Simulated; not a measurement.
# The crystal structure of KSi

KSi (space group I4₁/acd, No. 142); a = 10.460 Å and c = 17.017 Å. The picture shows the structure after relaxing cell and atoms with PBEsol.

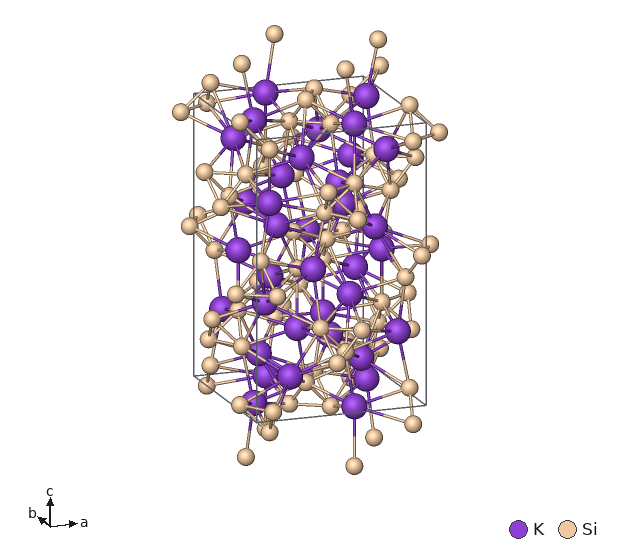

The frame is the conventional cell. Atoms beyond the cell are drawn where they complete the neighbours of those inside.

Of the 32 K atoms in the cell, 16 have eight Si neighbours, 3.45–3.59 Å away. The other 16 have six Si neighbours, four at 3.43–3.47 Å and two at 3.59 Å. Each Si is bound to seven K and three Si. Taken together, the bonds run through the whole crystal in three dimensions.

With 32 formula units in a cell of 1861.9 Å³ the density is 1.92 g/cm³. Whether KSi takes this structure at room conditions isn't tested here.

Measured cost: 43 s on 4 threads of AMD EPYC 9R45 (Zen 5), shared host (cell relaxation, PBEsol, KSi, 32 atoms, k-mesh 4×4×4, cutoff 420 eV).
